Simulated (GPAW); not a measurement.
# What local fields do to CsI

CsI in the cubic space group Pm3̄m; a = 4.567 Å. The response was computed with LDA in GPAW, with local fields in the random-phase approximation (RPA), on a mesh of 12 × 12 × 12 k-points, with Lorentzian lines of 0.20 eV full width, widened afterwards by a Gaussian of 0.28 eV to dampen the ripples of the k-mesh.

The dashed curve comes from the same bands and matrix elements, but takes the inner field as uniform.

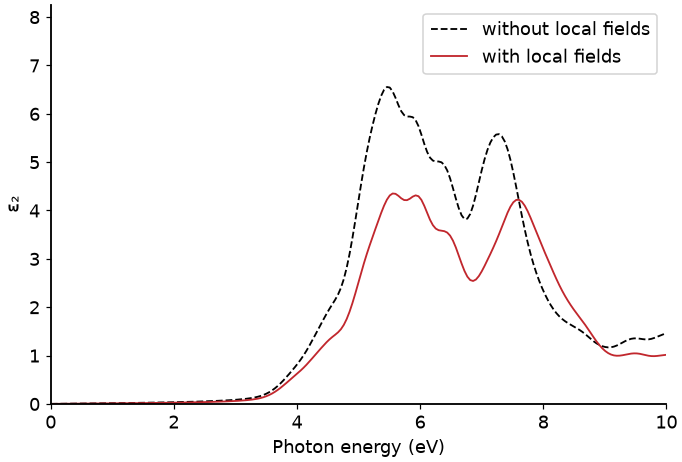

Local fields take the electrons' dielectric constant ε∞ from 3.86 to 3.19, a change of −17.2 %. Over the range shown they shrink the area under ε₂ by 23 %. The tallest peak of ε₂ stays near 5.6 eV while its height goes from 6.55 to 4.35.

Small bumps, above all near the onset, can be left over from the k-mesh. The attraction between electron and hole is left out; it would move strength to lower energies. The gap of LDA is as a rule too small: direct transitions that show just above it here may need more energy in the real crystal. Spin–orbit coupling, sizeable for I, isn't included.

Measured cost of this study's runs, whether or not they are used above (GPAW, LDA, CsI, 2 atoms, cutoff 450 eV), all on 1 thread of Arm Neoverse V1, shared host:

| run | k-mesh | local-field cutoff | wall time |
| --- | --- | --- | --- |
| SCF | 5×5×5 | – | 4 s |
| states at fixed density | 12×12×12 | – | 3.9 min |
| dielectric function | 12×12×12 | 60 eV | 28 s |

Each time is that of one step. Some steps read the files of earlier runs, which need not all be listed here.
